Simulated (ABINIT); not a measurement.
## G0W0 calculation of CdF₂ (part 1 of 3)

The run: G0W0 calculation of CdF₂ (Fm-3m, 3 atoms in the cell). Method and program: Kohn-Sham DFT of a periodic cell, PBE, SPMS NC PBE v1.0, G0W0, no spin polarisation (ABINIT 10.8.3).

The structure derives from an entry of the Crystallography Open Database.

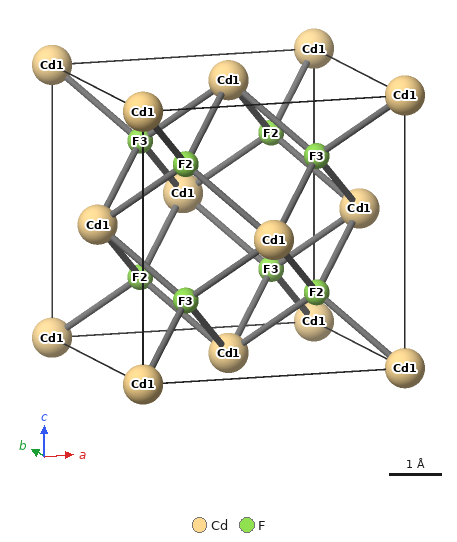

The structure as given in the input (ball-and-stick view of the cell 4 times as large as that of the calculation, set on its symmetry axes, seen slightly off an axis; atoms are numbered from 1 in the order of the input).

## Input file
```
ndtset 4

pp_dirpath "./"
pseudos "48_Cd_20_2.2_2.3_pbe_n_v1.0.psp8, 09_F_7_1.5_1.5_pbe_n_v1.0.psp8"

acell 3.809891337 3.809891337 3.809891337 Angstrom
rprim
     0.0000000000     0.7071067812     0.7071067812
     0.7071067812     0.0000000000     0.7071067812
     0.7071067812     0.7071067812     0.0000000000
ntypat 2
znucl 48 9
natom 3
typat 1 2 2
xred
            0.0            0.0            0.0
            3/4            3/4            3/4
            1/4            1/4            1/4

ecut 35.0

kptopt 1
ngkpt 4 4 4
nshiftk 1
shiftk 0.0 0.0 0.0
istwfk *1

ixc 11

occopt 1

nstep 80
diemac 6.0

iomode 3
prteig 0
prtebands 0

nband1 17
tolvrs1 1.0e-12
prtden1 1
prtwf1 0

iscf2 -2
getden2 1
nband2 134
nbdbuf2 12
tolwfr2 1.0e-12
nstep2 120
prtden2 0

optdriver3 3
getwfk3 2
nband3 122
ecuteps3 10.0
ecutwfn3 21.0
inclvkb3 2
ppmodel3 1
gwcomp3 1
gwencomp3 2.0

optdriver4 4
getwfk4 2
nband4 122
ecuteps4 10.0
ecutsigx4 35.0
ecutwfn4 35.0
symsigma4 1
getscr4 3
ppmodel4 1
gw_qprange4 1
gwcomp4 1
gwencomp4 2.0
```

Hardware: 4 threads of AMD EPYC (Zen 3), 192 GiB of memory available, shared host.

Launch command:
```bash
mpirun --bind-to none -np 4 abinit run.abi > log 2>&1
```

## The program's output
```
.Version 10.8.3 of ABINIT
 DATASET    1 : space group Fm -3 m (#225); Bravais cF (face-center cubic)
================================================================================
 Values of the parameters that define the memory need for DATASET  1.
     intxc =       0    ionmov =       0      iscf =       7    lmnmax =       6
     lnmax =       6     mgfft =      40  mpssoang =       3    mqgrid =    3001
     natom =       3  nloc_mem =       1    nspden =       1   nspinor =       1
    nsppol =       1      nsym =      48    n1xccc =    2501    ntypat =       2
    occopt =       1   xclevel =       2
       mpw =        2637          nfft =       64000          nkpt =           8
================================================================================
================================================================================

 DATASET    2 : space group Fm -3 m (#225); Bravais cF (face-center cubic)
================================================================================
 Values of the parameters that define the memory need for DATASET  2.
     intxc =       0    ionmov =       0      iscf =      -2    lmnmax =       6
     lnmax =       6     mgfft =      40  mpssoang =       3    mqgrid =    3001
     natom =       3  nloc_mem =       1    nspden =       1   nspinor =       1
    nsppol =       1      nsym =      48    n1xccc =    2501    ntypat =       2
    occopt =       1   xclevel =       2
       mpw =        2637          nfft =       64000          nkpt =           8
================================================================================
================================================================================

 DATASET    3 : space group Fm -3 m (#225); Bravais cF (face-center cubic)
================================================================================
 Values of the parameters that define the memory need for DATASET  3.
     intxc =       0    ionmov =       0      iscf =       7    lmnmax =       6
     lnmax =       6     mgfft =      30  mpssoang =       3    mqgrid =    3001
     natom =       3  nloc_mem =       1    nspden =       1   nspinor =       1
    nsppol =       1      nsym =      48    n1xccc =    2501    ntypat =       2
    occopt =       1   xclevel =       2
       mpw =        1243          nfft =       27000          nkpt =           8
================================================================================
================================================================================

 DATASET    4 : space group Fm -3 m (#225); Bravais cF (face-center cubic)
================================================================================
 Values of the parameters that define the memory need for DATASET  4.
     intxc =       0    ionmov =       0      iscf =       7    lmnmax =       6
     lnmax =       6     mgfft =      40  mpssoang =       3    mqgrid =    3001
     natom =       3  nloc_mem =       1    nspden =       1   nspinor =       1
    nsppol =       1      nsym =      48    n1xccc =    2501    ntypat =       2
    occopt =       1   xclevel =       2
       mpw =        2637          nfft =       64000          nkpt =           8
================================================================================
================================================================================

--------------------------------------------------------------------------------
------------- Echo of variables that govern the present computation ------------
--------------------------------------------------------------------------------
 -outvars: echo values of preprocessed input variables --------
            acell      7.1996511964E+00  7.1996511964E+00  7.1996511964E+00 Bohr
              amu      1.12411000E+02  1.89984032E+01
           diemac      6.00000000E+00
             ecut1     3.50000000E+01 Hartree
             ecut2     3.50000000E+01 Hartree
             ecut3     2.10000000E+01 Hartree
             ecut4     3.50000000E+01 Hartree
          ecuteps1     0.00000000E+00 Hartree
          ecuteps2     0.00000000E+00 Hartree
          ecuteps3     1.00000000E+01 Hartree
          ecuteps4     1.00000000E+01 Hartree
         ecutsigx1     0.00000000E+00 Hartree
         ecutsigx2     0.00000000E+00 Hartree
         ecutsigx3     0.00000000E+00 Hartree
         ecutsigx4     3.50000000E+01 Hartree
          ecutwfn1     0.00000000E+00 Hartree
          ecutwfn2     0.00000000E+00 Hartree
          ecutwfn3     2.10000000E+01 Hartree
          ecutwfn4     3.50000000E+01 Hartree
           getden1          0
           getden2          1
           getden3          0
           getden4          0
           getscr1          0
           getscr2          0
           getscr3          0
           getscr4          3
           getwfk1          0
           getwfk2          0
           getwfk3          2
           getwfk4          2
           gwcomp1          0
           gwcomp2          0
           gwcomp3          1
           gwcomp4          1
       gw_qprange1          0
       gw_qprange2          0
       gw_qprange3          0
       gw_qprange4          1
             iscf1          7
             iscf2         -2
             iscf3          7
             iscf4          7
              ixc          11
           jdtset        1    2    3    4
         kptrlatt        4    0    0      0    4    0      0    0    4
          kptrlen      2.87986048E+01
            natom           3
            nband1         17
            nband2        134
            nband3        122
            nband4        122
           nbdbuf1          0
           nbdbuf2         12
           nbdbuf3          0
           nbdbuf4          0
           ndtset           4
            ngfft1         40      40      40
            ngfft2         40      40      40
            ngfft3         30      30      30
            ngfft4         40      40      40
             nkpt           8
           npweps1          0
           npweps2          0
           npweps3        411
           npweps4        411
          npwsigx1          0
          npwsigx2          0
          npwsigx3          0
          npwsigx4       2637
            nstep1         80
            nstep2        120
            nstep3         80
            nstep4         80
             nsym          48
           ntypat           2
        optdriver1          0
        optdriver2          0
        optdriver3          3
        optdriver4          4
           prtden1          1
           prtden2          0
           prtden3          1
           prtden4          1
        prtebands           0
           prteig           0
            prtwf1          0
            prtwf2          1
            prtwf3          1
            prtwf4          1
            rprim      0.0000000000E+00  7.0710678120E-01  7.0710678120E-01
                       7.0710678120E-01  0.0000000000E+00  7.0710678120E-01
                       7.0710678120E-01  7.0710678120E-01  0.0000000000E+00
          spgroup         225
           tolvrs1     1.00000000E-12
           tolvrs2     0.00000000E+00
           tolvrs3     0.00000000E+00
           tolvrs4     0.00000000E+00
           tolwfr1     0.00000000E+00
           tolwfr2     1.00000000E-12
           tolwfr3     0.00000000E+00
           tolwfr4     0.00000000E+00
            typat      1  2  2
           xangst      0.0000000000E+00  0.0000000000E+00  0.0000000000E+00
                       4.0410000000E+00  4.0410000000E+00  4.0410000000E+00
                       1.3470000000E+00  1.3470000000E+00  1.3470000000E+00
            xcart      0.0000000000E+00  0.0000000000E+00  0.0000000000E+00
                       7.6363832749E+00  7.6363832749E+00  7.6363832749E+00
                       2.5454610916E+00  2.5454610916E+00  2.5454610916E+00
             xred      0.0000000000E+00  0.0000000000E+00  0.0000000000E+00
                       7.5000000000E-01  7.5000000000E-01  7.5000000000E-01
                       2.5000000000E-01  2.5000000000E-01  2.5000000000E-01
            znucl       48.00000    9.00000

================================================================================

 chkinp: Checking input parameters for consistency, jdtset=   1.

 chkinp: Checking input parameters for consistency, jdtset=   2.

 chkinp: Checking input parameters for consistency, jdtset=   3.

 chkinp: Checking input parameters for consistency, jdtset=   4.

================================================================================
== DATASET  1 ==================================================================

--- !DatasetInfo
iteration_state: {dtset: 1, }
dimensions: {natom: 3, nkpt: 8, mband: 17, nsppol: 1, nspinor: 1, nspden: 1, mpw: 2637, }
cutoff_energies: {ecut:  35.0, pawecutdg:  -1.0, }
electrons: {nelect:   3.40000000E+01, charge:   0.00000000E+00, occopt:   1.00000000E+00, tsmear:   1.00000000E-02, }
meta: {optdriver: 0, ionmov: 0, optcell: 0, iscf: 7, paral_kgb: 0, }
...

 Exchange-correlation functional for the present dataset will be:
  GGA: Perdew-Burke-Ernzerhof functional - ixc=11
  J.P.Perdew, K.Burke, M.Ernzerhof, PRL 77, 3865 (1996)

 Real(R)+Recip(G) space primitive vectors, cartesian coordinates (Bohr,Bohr^-1):
 R(1)=  0.0000000  5.0909222  5.0909222  G(1)= -0.0982140  0.0982140  0.0982140
 R(2)=  5.0909222  0.0000000  5.0909222  G(2)=  0.0982140 -0.0982140  0.0982140
 R(3)=  5.0909222  5.0909222  0.0000000  G(3)=  0.0982140  0.0982140 -0.0982140
 Unit cell volume ucvol=  2.6388784E+02 bohr^3
 Angles (23,13,12)=  6.00000000E+01  6.00000000E+01  6.00000000E+01 degrees

 getcut: wavevector=  0.0000  0.0000  0.0000  ngfft=  40  40  40
         ecut(hartree)=     35.000   => boxcut(ratio)=   2.08617

--- Pseudopotential description ------------------------------------------------
- pspini: atom type   1  psp file is ./48_Cd_20_2.2_2.3_pbe_n_v1.0.psp8
  48.00000  20.00000    210704                znucl, zion, pspdat
    8   11    2    4       600   0.00000      pspcod,pspxc,lmax,lloc,mmax,r2well
    5.99000000000000    6.00000000000000    0.00000000000000   rchrg,fchrg,qchrg
     nproj     2     2     2
     extension_switch     1

- pspini: atom type   2  psp file is ./09_F_7_1.5_1.5_pbe_n_v1.0.psp8
   9.00000   7.00000    211015                znucl, zion, pspdat
    8   11    2    4       600   0.00000      pspcod,pspxc,lmax,lloc,mmax,r2well
    5.99000000000000    2.50000000000000    0.00000000000000   rchrg,fchrg,qchrg
     nproj     2     2     1
     extension_switch     1

   1.49592553E+03                                ecore*ucvol(ha*bohr**3)
--------------------------------------------------------------------------------

================================================================================

--- !BeginCycle
iteration_state: {dtset: 1, }
solver: {iscf: 7, nstep: 80, nline: 4, wfoptalg: 0, }
tolerances: {tolvrs: 1.00E-12, }
...

     iter   Etot(hartree)      deltaE(h)  residm     vres2
 ETOT  1  -216.36123050944    -2.164E+02 2.879E-01 7.364E+02
 ETOT  2  -216.86787892949    -5.066E-01 1.523E-01 9.872E+02
 ETOT  3  -217.12674830960    -2.589E-01 2.828E-02 2.505E+01
 ETOT  4  -217.13121396583    -4.466E-03 3.222E-04 1.634E+01
 ETOT  5  -217.13309896470    -1.885E-03 2.189E-05 4.926E+00
 ETOT  6  -217.13407854867    -9.796E-04 1.600E-05 1.463E-01
 ETOT  7  -217.13409224682    -1.370E-05 7.767E-07 3.651E-02
 ETOT  8  -217.13409714398    -4.897E-06 4.039E-07 5.228E-05
 ETOT  9  -217.13409716084    -1.686E-08 1.662E-09 1.453E-06
 ETOT 10  -217.13409716101    -1.735E-10 1.101E-10 3.085E-08
 ETOT 11  -217.13409716102    -1.961E-12 6.283E-12 3.268E-09
 ETOT 12  -217.13409716102    -1.904E-12 6.067E-13 8.022E-12
 ETOT 13  -217.13409716102    -6.196E-12 5.864E-14 2.035E-13

 At SCF step   13       vres2   =  2.04E-13 < tolvrs=  1.00E-12 =>converged.

 Cartesian components of stress tensor (hartree/bohr^3)
  sigma(1 1)= -1.44225666E-04  sigma(3 2)=  0.00000000E+00
  sigma(2 2)= -1.44225666E-04  sigma(3 1)=  0.00000000E+00
  sigma(3 3)= -1.44225666E-04  sigma(2 1)=  0.00000000E+00
```

The ABINIT run behind this (3 atoms in its input) took 6.9 min of wall time on 4 MPI ranks of AMD EPYC 7R43 (Zen 3). The machine was shared with other jobs, which can slow a run.
